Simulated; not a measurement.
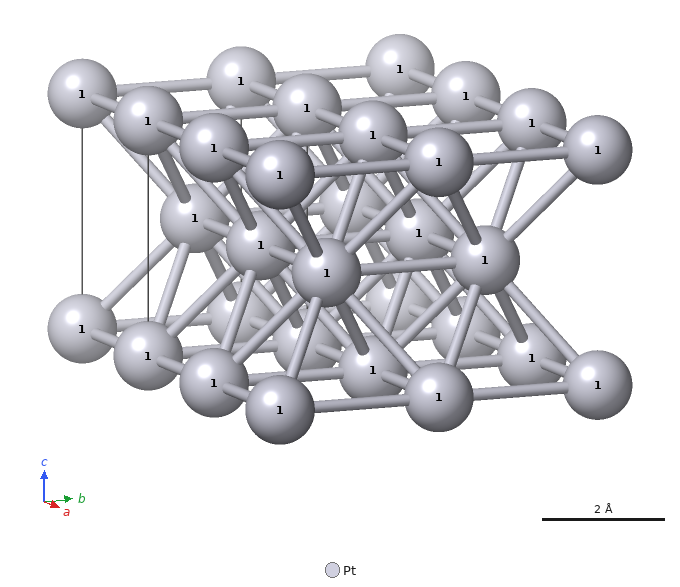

*The structure (ball-and-stick view of the cell 2 times as large as that of the calculation, set on its symmetry axes, repeated 3 × 2 × 1, seen slightly off an axis; atoms are numbered from 1 in the order of the input).*

Near neighbours in the crystal (not all of them lie inside the picture): Pt has 12 Pt at 2.72 to 2.86 Å.

Single-point calculation of Pt

System: Pt (Immm, 1 atom in the cell).
Method: DFT r2SCAN, scalar-relativistic, plane waves, PAW, no spin polarisation.

The structure derives from an entry of the Crystallography Open Database. It belongs to a series of runs on one base structure; here: strain -0.0500 x Voigt [0, 0, 0, 0, 0, 1], atoms carried along. Figures and captions count atoms from 1; the log counts them from 0 in places.

### The program's output
```
Engine: dft, aarch64-unknown-linux-gnu
Pseudopotentials: kind: paw
Pseudopotential: Pt, paw, valence charge 18, recommended cutoff 500 eV (meta_gga), Pt.paw
Functional definition: r2SCAN
  parameter k0 = 0.174
  parameter k1 = 0.065
  parameter a1 = 4.9479
  exchange = r2scan_x(k0 = k0, k1 = k1, a1 = a1)
  correlation = r2scan_c
Crystal: 1 atoms, lattice volume = 15.284 Å³
Basis set: ecut = 500 eV, 379 PW (Γ), exchange–correlation on 96×96×80 points (64 copies of the dense FFT grid, shifted against one another)
Bands: 13, of which v1, the nominal top of the filled ones, is band 9 counted from 1 (8 counted from 0)
Symmetry: 8 space group operations
Space group: Immm (ITA 71), of the structure as read, at distance tolerance 2.5e-5 Å
k-points: 2471 of 17576
Non-local potential: Pt, projectors of the file, l = 0: 3, l = 1: 2, l = 2: 2, l = 3: 1
PAW form: soft (Blöchl's): semilocal exchange-correlation on the pseudo side does not see the compensation charge
PAW frozen core: Pt, regenerated for the run's functional (the file was generated under x = pbe(κ = 0.804, μ = 0.2195149727645171), c = pbe(β = 0.06672455060314922))
PAW one-centre angular grid: Pt, 590 points (default); XC on 160 Gauss nodes
Initial density: superposition of atomic densities (neutral atoms: chi_scale 0, normalization atom), corrected by the library's trained network
Initial wavefunctions: pseudopotential atomic-orbital guess
Functional: x = r2scan, c = r2scan; τ floored in thin density (d = 2e-4 eV/Å³)
SCF iter   1: F=—  HF=-12536.784626 eV  |F-HF|=—  |Δ(HF+E_count)|=         —  Δρ=1.40e-2  dr2=2.28e-2  dr2_τ=1.16e-2  ethr=1.77e-3  ⟨swp⟩=5.0  Hψ=174908  notcnv=0
preconditioner: auto → none  [metal: Δε(μ)=0.000 eV  Ē_g=14.775 eV  σ=0.150 eV  W_gap=0.00  n_scr=4 (ndim 8)  ℏωp=30.0 eV  f_vac=0.000  D(μ)=1.73/eV (n_scr^D=24)  sad-step TF]
SCF iter   2: F=—  HF=-12536.788755 eV  |F-HF|=—  |Δ(HF+E_count)|=   4.13e-3  Δρ=6.64e-3  dr2=4.28e-3  dr2_τ=6.71e-4  ethr=1.27e-4  ⟨swp⟩=1.0  Hψ=52328  notcnv=0
SCF iter   3: F=—  HF=-12536.789133 eV  |F-HF|=—  |Δ(HF+E_count)|=   3.78e-4  Δρ=1.22e-3  dr2=1.37e-4  dr2_τ=8.67e-6  ethr=2.38e-5  ⟨swp⟩=2.1  Hψ=42289  notcnv=0
SCF iter   4: F=—  HF=-12536.789187 eV  |F-HF|=—  |Δ(HF+E_count)|=   5.46e-5  Δρ=2.37e-4  dr2=7.04e-6  dr2_τ=8.49e-7  ethr=7.59e-7  ⟨swp⟩=2.0  Hψ=44174  notcnv=0
SCF iter   5: F=—  HF=-12536.789187 eV  |F-HF|=—  |Δ(HF+E_count)|=   2.10e-7  Δρ=5.75e-5  dr2=3.17e-7  dr2_τ=3.69e-8  ethr=3.91e-8  ⟨swp⟩=2.7  Hψ=54470  notcnv=0
SCF iter   6: F=-12536.789187 eV  HF=-12536.789187 eV  |F-HF|=1.85e-8  |Δ(HF+E_count)|=   5.80e-8  Δρ=2.20e-5  dr2=3.58e-8  dr2_τ=3.35e-9  ethr=5.56e-10  ⟨swp⟩=8.2  Hψ=202614  notcnv=0
SCF 1 converged in 6 iterations: F = -12536.789187 eV  dr2 = 3.58e-8
  greatest PAW one-centre occupation: 1.000 electrons in one spin orbital (limit 2), on the Pt atom at site 0 (counted from 0), in its partial waves of l = 0
SCF converged after 6 iterations
Free energy (F): -12536.789187 eV
Harris-Foulkes:  -12536.789187 eV  (|F-HF|=1.85e-8)
Internal energy: -12536.769819 eV  (E = F + TS)
E sigma→0 (E₀):  -12536.779503 eV
Entropy (-TS):   -0.019369 eV (-19.369 meV/atom)
Fermi energy:    22.712414 eV
--- Per-component energies (eV) ---
  E_band       = -153.355998
  E_kinetic    = 638.005047
  E_local      = -1484.809725  (includes V_loc(G=0)·N_el)
  E_nonlocal   = 202.038892
  E_hartree    = 552.601171
  E_xc         = -250.231160
  E_vxc        = -337.693296  (∫ρ·V_xc dr)
  E_paw        = -9479.888656  (= ΣΔE_a)
  E_vpaw       = -297.674940  (= ΣTr[D̂ρ^β])
  E_aug_tail   = 0.000154  (compensation charges beyond the density's cutoff)
  E_vtau       = 21.569396  (kinetic-family band-sum trace: ∫τ·v_τ [+ j·A + Jᵃ·Aᵃ] dr)
  E_ewald      = -2714.254047
  E_core_change = -0.231494  (= ΣΔE_core)
  E_smearing   = -0.019369  (= −TS)
  E_closure    = -0.000000  (closes the sum)
  Σ components = -12536.789187   (vs F -12536.789187, Δ=0.00e0)
--- Forces (eV/Å), atoms counted from 1 ---
  atom   1  Pt    -0.00000000     0.00000000    -0.00000000
  max |Σ_I F_I| component: 6.16e-33 eV/Å
--- Stress (GPa, compression-positive) ---
        1.530522       3.372302      -0.000000
        3.372302       1.530522       0.000000
       -0.000000       0.000000      -0.739860
  P = ⅓ Tr σ = 0.7737 GPa (7.737 kbar)
--- Band table (eV; the first three rows and the last of 2471) ---
  k-point 0: bands = ["-77.7871", "-31.1895", "-31.1697", "-31.1444", "12.3993", "18.5893", "18.7950", "19.1934", "21.0239", "21.0451", "38.0683", "42.3755", "43.2302"]
  k-point 1: bands = ["-77.7865", "-31.1961", "-31.1723", "-31.1454", "12.4643", "18.6160", "18.8110", "19.1785", "21.0038", "21.0257", "38.1715", "42.4752", "43.1162"]
  k-point 2: bands = ["-77.7848", "-31.2176", "-31.1779", "-31.1484", "12.6566", "18.6919", "18.8272", "19.1683", "20.9497", "20.9723", "38.4681", "42.4332", "42.7692"]
  k-point 2470: bands = ["-77.7401", "-31.6283", "-31.3583", "-31.3413", "15.5343", "16.0091", "22.6746", "23.1988", "23.2746", "24.7081", "31.9412", "33.7447", "35.6815"]
```

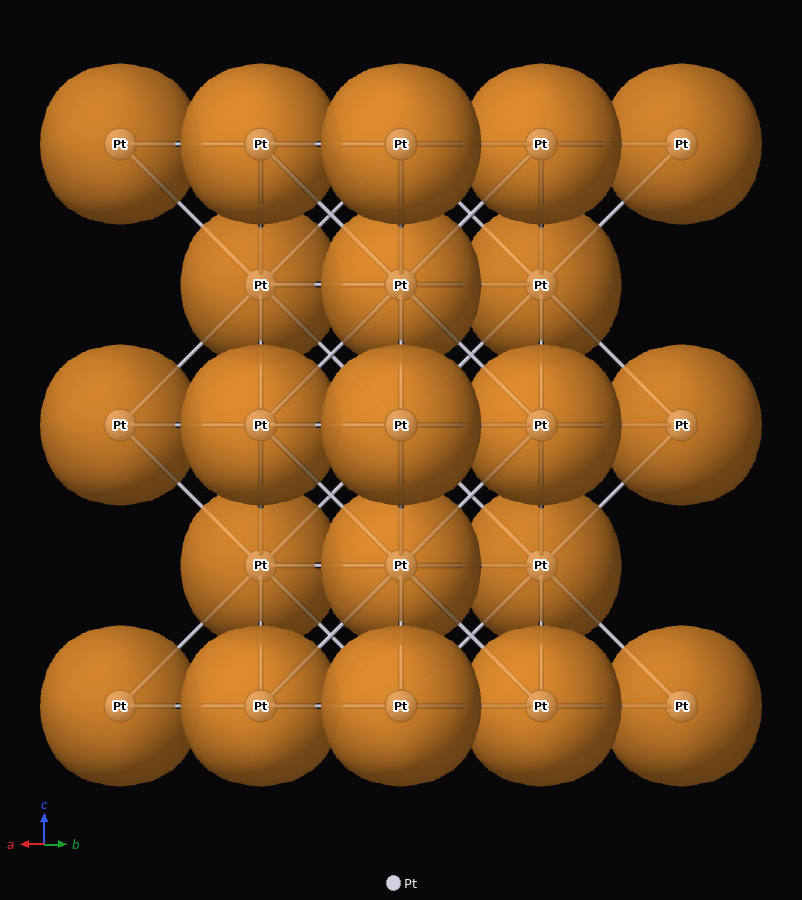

*Isosurface of the valence charge density (pseudo) at 0.5 e/Å³ (orange), seen along [110]. Sticks mark near contacts. The outline is the cell set on symmetry axes.*

At this value the density breaks into separate islands; it holds about 85 % of the electrons treated as valence (semicore included). It is pinched off along the Pt–Pt (2.72 Å), Pt–Pt (2.79 Å) and Pt–Pt (2.86 Å) contacts. On the grid the lowest density along these lines, outside the cores, is 0.41 e/Å³ (Pt–Pt, 2.72 Å), 0.36 e/Å³ (Pt–Pt, 2.79 Å) and 0.32 e/Å³ (Pt–Pt, 2.86 Å). Core electrons are frozen (PAW), so the fields are smoothed inside the atomic spheres.

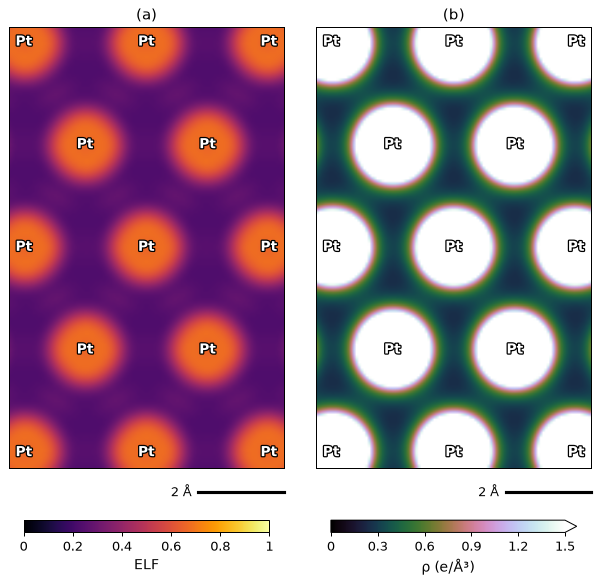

*(a) electron localisation function; (b) valence charge density (pseudo) on the (101) plane of the conventional cell.*

Pt–Pt (2.79 Å): ρ is about 0.37 e/Å³ halfway; the ELF is about 0.30 at the midpoint; no shared electron pair. Pt–Pt (2.86 Å): ρ at the midpoint is about 0.32 e/Å³; the ELF is about 0.25 at the midpoint (no shared electron pair). Away from the nuclei the density in this plane falls to 0.25 e/Å³ at its lowest. The strong features right at Pt lie inside the PAW spheres (semicore, d or f shells) and say nothing about bonding.

The run was set up as follows.

### The input
```yaml
crystal:
  lattice:
    - [-0.0492527595, 1.9701103811, 1.9701103811]
    - [1.9701103811, -0.0492527595, 1.9701103811]
    - [1.9208576216, 1.9208576216, 0.0]
  atoms:
    - { symbol: Pt, position: [0.0, 0.0, 0.0] }
basis:
  ecutwfc: 500
kpoints:
  mp_grid: { grid: [26, 26, 26] }
hamiltonian:
  xc: r2scan
scf:
  occupations: { method: gaussian, width: 0.15 }
output:
  forces: true
  stress: true
  eigenvalues: true
  write_density: true
  write_potential: true
  elf: true
  volumetric_format: npy
```

Run as:
```bash
dft run input.yaml --threads 1 --pin off --max-ram 2560MiB --backend cpu --events-out ev --progress --plain --runs-dir out
```

### Key numbers

```csv
quantity,value
outcome,converged
space group (tolerance 0.01 Å),Immm (71)
electrons treated,18
free energy,−12536.7892 eV
Fermi energy,22.712 eV
gap on the k-point mesh,none (metallic)
pressure,0.77 GPa
largest force (length of the vector),under 0.001 eV/Å
hardware,"1 thread of Arm Neoverse V2, 24 GiB of memory available, shared host"
wall time,70 s
peak memory,0.83 GiB
```

### Notes

Spin–orbit coupling is left out, which matters for Pt.
